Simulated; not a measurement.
# The vacancy V_C in K2PtC2 (P-3m1) at charge +1

How does the lattice of K2PtC2 (P-3m1) respond to V_C at charge +1, and which states lie at the filling edge? The model is a cell of 40 host atoms with 1 C taken out.

Calculated with an electronic-structure code; plane-wave PAW DFT, PBEsol; relaxation and single points of a defect supercell at fixed charge in a uniform background.

## 1. Set-up

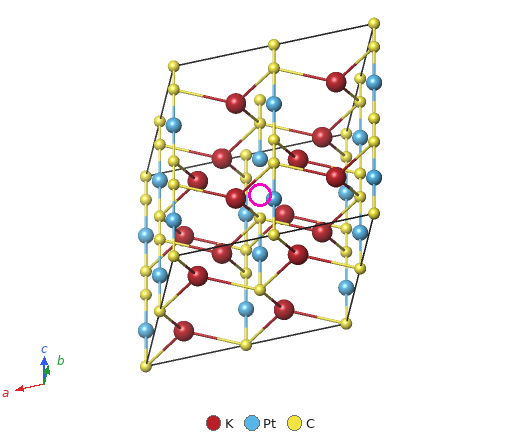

Start, viewed from a free direction; potassium red, platinum blue, carbon yellow. A ring marks the centre wherever it is empty. Some periodic images of atoms are drawn too.

The cell holds 39 atoms: 16 K, 8 Pt and 15 C. Its edges and angles: a = 10.197 Å, b = 10.197 Å, c = 10.382 Å, α = 90.0°, β = 90.0°, γ = 120.0°. It derives from K2PtC2 (space group P-3m1). Nearest the centre at fractional (0.500, 0.500, 0.561): C34 at 1.27 Å, Pt38 at 1.96 Å, K17 at 2.99 Å, K37 at 2.99 Å, K7 at 2.99 Å, Pt33 at 3.23 Å, K21 at 3.45 Å, K31 at 3.45 Å. The cell carries charge +1.

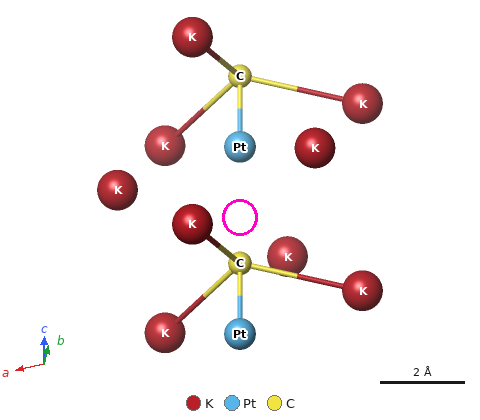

The atoms within 5 Å of the centre. A ring marks the centre wherever it is empty. Bonds to atoms that aren't drawn are left out.

Coordinates:

```xyz
39
Lattice="10.1973 0.0000 0.0000 -5.0986 8.8311 0.0000 0.0000 0.0000 10.3824" Properties=species:S:1:pos:R:3 pbc="T T T"
K     0.0000    2.9437    4.0207
K     2.5493    1.4718    1.1705
Pt    0.0000    0.0000    2.5956
C     0.0000    0.0000    4.5545
C     0.0000    0.0000    0.6367
K     0.0000    2.9437    9.2119
K     2.5493    1.4718    6.3617
Pt    0.0000    0.0000    7.7868
C     0.0000    0.0000    9.7457
C     0.0000    0.0000    5.8279
K    -2.5493    7.3592    4.0207
K     0.0000    5.8874    1.1705
Pt   -2.5493    4.4155    2.5956
C    -2.5493    4.4155    4.5545
C    -2.5493    4.4155    0.6367
K    -2.5493    7.3592    9.2119
K     0.0000    5.8874    6.3617
Pt   -2.5493    4.4155    7.7868
C    -2.5493    4.4155    9.7457
C    -2.5493    4.4155    5.8279
K     5.0986    2.9437    4.0207
K     7.6479    1.4718    1.1705
Pt    5.0986    0.0000    2.5956
C     5.0986    0.0000    4.5545
C     5.0986    0.0000    0.6367
K     5.0986    2.9437    9.2119
K     7.6479    1.4718    6.3617
Pt    5.0986    0.0000    7.7868
C     5.0986    0.0000    9.7457
C     5.0986    0.0000    5.8279
K     2.5493    7.3592    4.0207
K     5.0986    5.8874    1.1705
Pt    2.5493    4.4155    2.5956
C     2.5493    4.4155    4.5545
C     2.5493    4.4155    0.6367
K     2.5493    7.3592    9.2119
K     5.0986    5.8874    6.3617
Pt    2.5493    4.4155    7.7868
C     2.5493    4.4155    9.7457
```

Known beforehand: the electronic dielectric constant, (3.44, 3.44, 16.86), and the static one, (5.98, 5.98, 26.06), computed on the host (DFPT, PBEsol).

The cell's shortest repeat is 10.2 Å.

The total moment is held at 1 μB.

## 2. Geometry, PBEsol

Random displacements of about 0.03 Å break the site symmetry at the start, so that the relaxation can reach a distorted minimum if there is one. Forces are taken at one point at (¼, ¼, ¼). The cell holds 1 electron fewer than the neutral one, with a uniform background that keeps it neutral on the whole. The electron count is odd, so at least one spin is unpaired; this run locks the moment at 1 μB.

A first try with fixed occupations did not converge (60 cycles in all, 2.2 min). This run has a Fermi–Dirac width of 0.01 eV.

The input, qp1_M1.relax_smeared/input.yaml:

```yaml
crystal:
  lattice:
    - [5.09862918, 3.0e-08, 0.0]
    - [-2.54931461, 4.41554238, 0.0]
    - [0.0, 0.0, 5.19119565]
  atoms:
    - { symbol: K, position: [0.33333333, 0.66666667, 0.77452173] }
    - { symbol: K, position: [0.66666667, 0.33333333, 0.22547827] }
    - { symbol: Pt, position: [0.0, 0.0, 0.5] }
    - { symbol: C, position: [0.0, 0.0, 0.87734371] }
    - { symbol: C, position: [0.0, 0.0, 0.12265629] }
  supercell: [2, 2, 2]
  defects: [{ vacancy: 39 }]
total_charge: 1
basis:
  ecutwfc: 420
  xc_grid: 2
hamiltonian:
  xc: pbesol
kpoints:
  mp_grid: { grid: [1, 1, 1], shift: [0.25, 0.25, 0.25] }
magnetization:
  spin_polarized: true
  initial_magnetization: 1
  spin_locking: { lock_magnetization: hard }
scf:
  occupations: { method: fermi_dirac, width: 0.01 }
  max_iter: 60
output:
  forces: true
  charged_corrections: { epsilon: [3.44, 3.44, 16.86], static_epsilon: [5.98, 5.98, 26.06] }
relax:
  f_tol: 0.02
  max_steps: 80
  random_displacement: { amplitude: 0.03, seed: 3962 }
checkpoint:
  write: "../qp1_M1.relax_smeared.run"
  compress: false
  write_wavefunctions: true
  write_every: 100000
```

Command:

```console
> dft run input.yaml --threads 4 --pin off --max-ram 6594MiB --backend cpu --events-out ev --progress --plain --runs-dir out
```

Numbers of over 12 decimals in the logs are rounded to 6 here.

What it wrote:

```text
[... repeated set-up lines and file paths are left out, and long positions are rounded to six places ...]
Engine: dft, aarch64-unknown-linux-gnu
Pseudopotentials: kind: paw
Pseudopotential: K, paw, valence charge 9, recommended cutoff 420 eV (normal), K.paw
Pseudopotential: Pt, paw, valence charge 18, recommended cutoff 420 eV (normal), Pt.paw
Pseudopotential: C, paw, valence charge 4, recommended cutoff 420 eV (normal), C.paw
Functional definition: PBEsol
  exchange = pbesol_x
  correlation = pbesol_c
Crystal: 39 atoms, lattice volume = 934.964 Å³
Basis set: ecut = 420 eV, 18287 PW (Γ), exchange–correlation on 144×144×144 points (8 copies of the dense FFT grid, shifted against one another)
Bands: 213, of which v1, the nominal top of the filled ones, is band 174 counted from 1 (173 counted from 0)
Symmetry: 1 space group operations
k-points: 1
Non-local potential: K, projectors of the file, l = 0: 3, l = 1: 2, l = 2: 2
Non-local potential: Pt, projectors of the file, l = 0: 3, l = 1: 2, l = 2: 2, l = 3: 1
Non-local potential: C, projectors of the file, l = 0: 2, l = 1: 2, l = 2: 1
PAW form: soft (Blöchl's): semilocal exchange-correlation on the pseudo side does not see the compensation charge
PAW frozen core: K, regenerated for the run's functional, and the local potential with it (the file was generated under x = pbe(κ = 0.804, μ = 0.219515), c = pbe(β = 0.066725))
PAW frozen core: Pt, regenerated for the run's functional, and the local potential with it (the file was generated under x = pbe(κ = 0.804, μ = 0.219515), c = pbe(β = 0.066725))
PAW frozen core: C, regenerated for the run's functional, and the local potential with it (the file was generated under x = pbe(κ = 0.804, μ = 0.219515), c = pbe(β = 0.066725))
PAW one-centre angular grid: K, 110 points (default); XC on 64 Gauss nodes
PAW one-centre angular grid: Pt, 590 points (default); XC on 64 Gauss nodes
PAW one-centre angular grid: C, 110 points (default); XC on 64 Gauss nodes
Initial density: superposition of atomic densities (chi_scale 0.1, normalization cell, long waves kept (reshape's long-wave potential 0.07 eV rms))
Starting moments: Σ|m| = 1 μB on 39 of 39 sites
Initial wavefunctions: pseudopotential atomic-orbital guess
Functional: x = pbesol(κ = 0.804, μ = 0.123457), c = pbesol(β = 0.046)
SCF iter   1: F=—  HF=-126950.361817 eV  |F-HF|=—  |Δ(HF+E_count)|=         —  Δρ=4.65e-2 (↑4.65e-2 ↓4.64e-2)  dr2=1.17e2  dr2_m=2.65e-2  M=1.000 μB ∫|m|=1.005 μB  β_m=0.30  ethr=3.10e-3  ⟨swp⟩=6.0  Hψ=1596  notcnv=0  defer=9
preconditioner: auto → Kerker (q_TF=auto, 2.313 Å⁻¹)  [metal: Δε(μ)=0.009 eV  Ē_g=11.542 eV  σ=0.010 eV  W_gap=0.22  n_scr=210 (ndim 8)  ℏωp=19.2 eV  f_vac=0.000  D(μ)=48.61/eV (n_scr^D=442)]
spin=Collinear: Kerker preconditioning applied to the charge; magnetization (m = ρ↑ − ρ↓) channel mixes plain (no charge-response kernel on spin).
SCF iter   2: F=—  HF=-126988.796355 eV  |F-HF|=—  |Δ(HF+E_count)|=    3.84e1  Δρ=2.64e-2 (↑2.57e-2 ↓2.64e-2)  dr2=3.28e1  dr2_m=3.64e-2  M=1.000 μB ∫|m|=1.014 μB  β_m=0.45  ethr=3.10e-3  ⟨swp⟩=3.0  Hψ=844  notcnv=0  defer=66
SCF iter   3: F=—  HF=-127024.720070 eV  |F-HF|=—  |Δ(HF+E_count)|=    3.59e1  Δρ=8.87e-3 (↑8.48e-3 ↓8.87e-3)  dr2=3.71e0  dr2_m=2.12e-2  M=1.000 μB ∫|m|=1.040 μB  β_m=0.73  ethr=3.10e-3  ⟨swp⟩=3.0  Hψ=850  notcnv=0  defer=64
SCF iter   4: F=—  HF=-127029.704790 eV  |F-HF|=—  |Δ(HF+E_count)|=    4.98e0  Δρ=3.09e-3 (↑3.09e-3 ↓3.00e-3)  dr2=7.82e-1  dr2_m=9.59e-3  M=1.000 μB ∫|m|=1.115 μB  β_m=0.84  ethr=1.07e-3  ⟨swp⟩=3.0  Hψ=756  notcnv=0  defer=66
SCF iter   5: F=—  HF=-127029.888842 eV  |F-HF|=—  |Δ(HF+E_count)|=   1.84e-1  Δρ=1.73e-3 (↑1.73e-3 ↓1.44e-3)  dr2=2.66e-1  dr2_m=3.83e-3  M=1.000 μB ∫|m|=1.217 μB  β_m=0.92  ethr=2.25e-4  ⟨swp⟩=2.0  Hψ=533  notcnv=0  defer=66
SCF iter   6: F=—  HF=-127029.925267 eV  |F-HF|=—  |Δ(HF+E_count)|=         —  Δρ=1.03e-3 (↑1.03e-3 ↓6.85e-4)  dr2=5.33e-2  dr2_m=1.79e-3  M=1.000 μB ∫|m|=1.423 μB  β_m=0.92  ethr=7.66e-5  ⟨swp⟩=2.5  Hψ=619  notcnv=0  defer=66
SCF iter   7: F=—  HF=-127029.937489 eV  |F-HF|=—  |Δ(HF+E_count)|=   1.22e-2  Δρ=1.35e-3 (↑1.35e-3 ↓4.48e-4)  dr2=2.71e-2  dr2_m=4.38e-3  M=1.000 μB ∫|m|=1.615 μB  β_m=0.96  ethr=1.53e-5  ⟨swp⟩=3.0  Hψ=620  notcnv=0  defer=68
SCF iter   8: F=—  HF=-127029.942019 eV  |F-HF|=—  |Δ(HF+E_count)|=   4.53e-3  Δρ=6.87e-4 (↑6.87e-4 ↓3.00e-4)  dr2=9.40e-3  dr2_m=9.56e-4  M=1.000 μB ∫|m|=1.529 μB  β_m=0.92  ethr=7.80e-6  ⟨swp⟩=3.0  Hψ=698  notcnv=0  defer=68
SCF iter   9: F=—  HF=-127029.944561 eV  |F-HF|=—  |Δ(HF+E_count)|=   2.54e-3  Δρ=4.76e-4 (↑4.76e-4 ↓1.79e-4)  dr2=2.90e-3  dr2_m=4.82e-4  M=1.000 μB ∫|m|=1.572 μB  β_m=0.96  ethr=2.71e-6  ⟨swp⟩=2.5  Hψ=579  notcnv=0  defer=68
SCF iter  10: F=—  HF=-127029.945329 eV  |F-HF|=—  |Δ(HF+E_count)|=   7.69e-4  Δρ=3.66e-4 (↑3.66e-4 ↓1.30e-4)  dr2=1.42e-3  dr2_m=2.99e-4  M=1.000 μB ∫|m|=1.577 μB  β_m=0.98  ethr=8.35e-7  ⟨swp⟩=2.0  Hψ=807  notcnv=0  defer=68
SCF iter  11: F=—  HF=-127029.945711 eV  |F-HF|=—  |Δ(HF+E_count)|=   3.82e-4  Δρ=2.95e-4 (↑2.95e-4 ↓1.32e-4)  dr2=1.22e-3  dr2_m=1.75e-4  M=1.000 μB ∫|m|=1.587 μB  β_m=0.87  ethr=4.09e-7  ⟨swp⟩=2.5  Hψ=855  notcnv=0  defer=68
SCF iter  12: F=—  HF=-127029.946102 eV  |F-HF|=—  |Δ(HF+E_count)|=   3.91e-4  Δρ=2.24e-4 (↑2.24e-4 ↓5.62e-5)  dr2=6.20e-4  dr2_m=1.02e-4  M=1.000 μB ∫|m|=1.584 μB  β_m=0.84  ethr=3.53e-7  ⟨swp⟩=2.5  Hψ=815  notcnv=0  defer=68
SCF iter  13: F=—  HF=-127029.946183 eV  |F-HF|=—  |Δ(HF+E_count)|=   8.12e-5  Δρ=1.04e-4 (↑1.04e-4 ↓3.36e-5)  dr2=1.59e-4  dr2_m=2.12e-5  M=1.000 μB ∫|m|=1.592 μB  β_m=0.87  ethr=1.79e-7  ⟨swp⟩=2.5  Hψ=781  notcnv=0  defer=68
SCF iter  14: F=—  HF=-127029.946202 eV  |F-HF|=—  |Δ(HF+E_count)|=   1.91e-5  Δρ=2.68e-5 (↑2.68e-5 ↓2.25e-5)  dr2=1.69e-5  dr2_m=2.26e-6  M=1.000 μB ∫|m|=1.588 μB  β_m=0.90  ethr=4.58e-8  ⟨swp⟩=3.0  Hψ=813  notcnv=0  defer=68
SCF iter  15: F=—  HF=-127029.946216 eV  |F-HF|=—  |Δ(HF+E_count)|=   1.44e-5  Δρ=2.88e-5 (↑2.88e-5 ↓8.04e-6)  dr2=1.29e-5  dr2_m=1.60e-6  M=1.000 μB ∫|m|=1.589 μB  β_m=0.82  ethr=4.88e-9  ⟨swp⟩=2.5  Hψ=775  notcnv=0  defer=68
SCF iter  16: F=—  HF=-127029.946220 eV  |F-HF|=—  |Δ(HF+E_count)|=   3.77e-6  Δρ=1.04e-5 (↑1.04e-5 ↓3.96e-6)  dr2=1.11e-6  dr2_m=2.19e-7  M=1.000 μB ∫|m|=1.588 μB  β_m=0.87  ethr=3.71e-9  ⟨swp⟩=2.5  Hψ=775  notcnv=0  defer=68
SCF iter  17: F=—  HF=-127029.946222 eV  |F-HF|=—  |Δ(HF+E_count)|=   1.36e-6  Δρ=1.18e-5 (↑1.18e-5 ↓2.28e-6)  dr2=3.30e-6  dr2_m=2.74e-7  M=1.000 μB ∫|m|=1.586 μB  β_m=0.88  ethr=3.21e-10  ⟨swp⟩=1.5  Hψ=1261  notcnv=0
[...]
NSCF: frozen V_eff on 1 k-points
the band table was solved once a step of the walk had ended and its energy, with any forces and stress, was formed, with the checks that follow a solve (1764 applications of the Hamiltonian). They found nothing against the state; [...]
SCF converged after 9 iterations
Stability checked in part: among states of this total moment the steps that led to this state did not find it unstable. No probe was made; neither looks for a lower state of another moment (fixed_total_moment; see scf.lower_state_search)
Magnetization: 1.0000 μB (174.0000 up, 173.0000 down)
Absolute magnetization: 1.1506 μB (∫|ρ↑−ρ↓|, with the PAW one-centre terms)
Spin contamination: 0.0145 ħ² per cell (⟨S²⟩ above its minimum at these occupations)
Per-site moments (μB) at R_I (Å): [(0.00736954, 1.208669), (0.000482305, 1.218941), (0.00221013, 0.807009), [... 36 left out ...]
Free energy (F): -127030.501048 eV
Harris-Foulkes:  -127030.501048 eV  (|F-HF|=2.69e-9)
Internal energy: -127030.497698 eV  (E = F + TS)
E sigma→0 (E₀):  -127030.499373 eV
Entropy (-TS):   -0.003350 eV (-0.086 meV/atom)
Fermi energy:    5.611993 (↑ 5.611993, ↓ 5.634076) eV
--- Per-component energies (eV) ---
  E_band       = -4917.569821
  E_kinetic    = 10465.688059
  E_local      = -36209.939104  (includes V_loc(G=0)·N_el)
  E_nonlocal   = 2254.333384
  E_hartree    = 13687.539777
  E_xc         = -4910.369801
  E_vxc        = -5895.607172  (∫ρ·V_xc dr)
  E_paw        = -88148.768580  (= ΣΔE_a)
  E_vpaw       = -2907.127571  (= ΣTr[D̂ρ^β])
  E_aug_tail   = 0.001636  (compensation charges beyond the density's cutoff)
  E_ewald      = -24173.321588
  E_core_change = 4.338520  (= ΣΔE_core)
  E_smearing   = -0.003350  (= −TS)
  E_closure    = -0.000000  (closes the sum)
  E_deformation_potential = 12.514247  (in the stress; not in F)
  Σ components = -127030.501048   (vs F -127030.501048, Δ=0.00e0)
--- Forces (eV/Å), atoms counted from 1 ---
  atom   1  K     -0.00002386    -0.00100266    -0.00029072
  atom   2  K     -0.00029198     0.00028890    -0.00117966
  atom   3  Pt     0.00045322     0.00020870     0.00001167
  atom   4  C     -0.00382631     0.00027715     0.00241361
  atom   5  C     -0.00296223    -0.00062957     0.00564464
  atom   6  K     -0.00007486    -0.00007056    -0.00037214
  atom   7  K      0.00064756     0.00025323     0.00075246
  atom   8  Pt    -0.00216155     0.00007024     0.00161444
  atom   9  C      0.00348722     0.00015085    -0.00005139
  atom  10  C      0.00354076    -0.00054128    -0.00623468
  atom  11  K     -0.00039298     0.00011074    -0.00123564
  atom  12  K     -0.00049902     0.00046806    -0.00004073
  atom  13  Pt     0.00075674    -0.00103867     0.00031910
  atom  14  C     -0.00170211     0.00804053    -0.00409794
  atom  15  C      0.00219317     0.00052453     0.00761960
  atom  16  K      0.00040811    -0.00052718     0.00097983
  atom  17  K      0.00067261     0.00075415    -0.00030941
  atom  18  Pt    -0.00090888     0.00065278     0.00014689
  atom  19  C     -0.00282418    -0.00152615    -0.00338375
  atom  20  C      0.00189965    -0.00657420    -0.00110605
  atom  21  K      0.00029041    -0.00077769    -0.00069941
  atom  22  K      0.00036263     0.00026976     0.00006572
  atom  23  Pt    -0.00064401    -0.00078292     0.00020715
  atom  24  C     -0.00088378     0.00301359     0.00171771
  atom  25  C      0.00319185     0.00271751     0.00138554
  atom  26  K      0.00016531    -0.00041321     0.00048350
  atom  27  K      0.00051134    -0.00011608    -0.00091042
  atom  28  Pt     0.00099143     0.00071481    -0.00023730
  atom  29  C     -0.00292523    -0.00246331     0.00442426
  atom  30  C      0.00058971    -0.00316501    -0.00644483
  atom  31  K      0.00043450     0.00106152    -0.00094737
  atom  32  K      0.00047413     0.00088847     0.00017076
  atom  33  Pt    -0.00026579     0.00091608    -0.01487946
  atom  34  C     -0.00006009    -0.00283530     0.01641641
  atom  35  C      0.00042409    -0.00087845    -0.00422064
  atom  36  K      0.00005560     0.00067278    -0.00014706
  atom  37  K     -0.00002662     0.00080874     0.00039909
  atom  38  Pt    -0.00160750     0.00228106    -0.00185913
  atom  39  C      0.00053734    -0.00181302     0.00393434
  max |Σ_I F_I| component: 5.90e-5 eV/Å
--- Charged-cell corrections in eV (Makov–Payne, q = +1.000 e, ε = [5.980, 5.980, 26.060]) ---
  F (periodic)     = -127030.501048  (uncorrected; the corrections below are reported, never added to it)
  E_corr1          = +0.183446  (monopole, q²α_M/2ε̄L, of the cell on which ε is isotropic)
  F Makov-Payne    = -127030.317602  (F + E_corr1; no measured alignment; for a localised charge, not one spread in a band: unchecked)
  no potential alignment in this run, which stands beside a crystal: run the host's input off dft write-host-input, and read the two finished runs by dft place-levels (neither reads a slab, a wire or a sheet, whose cell leaves a vacuum)
--- Band table (eV) ---
  k-point 0 ↑: bands = ["-92.9061", "-92.0271", "-91.4524", "-91.4464", [... 205 left out ...] "11.2460", "11.2750", "11.3280", "11.3528"]
  k-point 0 ↓: bands = ["-92.8337", "-92.0159", "-91.4537", "-91.4482", [... 205 left out ...] "11.2607", "11.2885", "11.3497", "11.3668"]
--- Relaxed structure (7 steps of the walk, 7 accepted, 0 SCFs on fresh bases) ---
  F+E_penalty+E_count = -127030.50104797 eV   max|allowed force component| = 1.641e-2 eV/Å
  atoms:
    - { symbol: K, position: [0.152794, 0.326717, 0.387027] }
    - { symbol: K, position: [0.328467, 0.157607, 0.111637] }
    - { symbol: Pt, position: [-0.000161, -0.000497, 0.248406] }
    - { symbol: C, position: [0.000379, -0.001000, 0.436837] }
    - { symbol: C, position: [-0.000461, -1.0443165928223731e-5, 0.059826] }
    - { symbol: K, position: [0.157062, 0.328867, 0.890967] }
    - { symbol: K, position: [0.331774, 0.164676, 0.610370] }
    - { symbol: Pt, position: [0.000216, -0.000563, 0.748275] }
    - { symbol: C, position: [0.000244, -0.000436, 0.936795] }
    - { symbol: C, position: [-1.2949990341534203e-5, -0.000701, 0.559907] }
    - { symbol: K, position: [0.166324, 0.833277, 0.387742] }
    - { symbol: K, position: [0.328251, 0.669313, 0.111279] }
    - { symbol: Pt, position: [0.000307, 0.500145, 0.247913] }
    - { symbol: C, position: [0.000886, 0.501235, 0.436355] }
    - { symbol: C, position: [-0.000605, 0.499087, 0.059345] }
    - { symbol: K, position: [0.165508, 0.832585, 0.882477] }
    - { symbol: K, position: [0.330637, 0.664714, 0.608577] }
    - { symbol: Pt, position: [-0.000517, 0.499963, 0.747770] }
    - { symbol: C, position: [-0.000132, 0.500224, 0.936307] }
    - { symbol: C, position: [-0.000204, 0.500097, 0.559446] }
    - { symbol: K, position: [0.674921, 0.329032, 0.388128] }
    - { symbol: K, position: [0.833531, 0.166384, 0.113456] }
    - { symbol: Pt, position: [0.499910, 0.000466, 0.248284] }
    - { symbol: C, position: [0.498722, -0.000379, 0.436588] }
    - { symbol: C, position: [0.500254, 6.710562776839575e-5, 0.059630] }
    - { symbol: K, position: [0.671404, 0.329419, 0.891439] }
    - { symbol: K, position: [0.833353, 0.166041, 0.617042] }
    - { symbol: Pt, position: [0.498596, -0.001173, 0.747961] }
    - { symbol: C, position: [0.498763, -0.000743, 0.936571] }
    - { symbol: C, position: [0.498894, -0.000860, 0.559768] }
    - { symbol: K, position: [0.673382, 0.846425, 0.387176] }
    - { symbol: K, position: [0.841181, 0.670021, 0.111536] }
    - { symbol: Pt, position: [0.500776, 0.500862, 0.265937] }
    - { symbol: C, position: [0.500830, 0.501037, 0.444178] }
    - { symbol: C, position: [0.500555, 0.500653, 0.065156] }
    - { symbol: K, position: [0.671286, 0.842864, 0.890745] }
    - { symbol: K, position: [0.834841, 0.666823, 0.607517] }
    - { symbol: Pt, position: [0.500430, 0.500534, 0.758912] }
    - { symbol: C, position: [0.500563, 0.500751, 0.941010] }
```

The job ended after 4.1 min (4 threads of Arm Neoverse V1, shared host; peak memory 2.3 GiB; 16 min of CPU time).

(Continued in part 2 of 2.)

[Logs are printed without paths, hosts, clocks, repeated set-up lines and the standing remarks that a program may print on its own settings, such as how far it seeks lower states.]

[Hosts, paths, dates, database ids (printed as entryN), source tags and the programs' standing remarks are cut or masked in the printed files.]

[A defect's name tells the site on which it was built; relaxed atoms can leave that site.]

[For some hosts the program warned that the k-mesh of the response run may be too coarse for force constants and the static dielectric constant; such warnings are not shown here.]
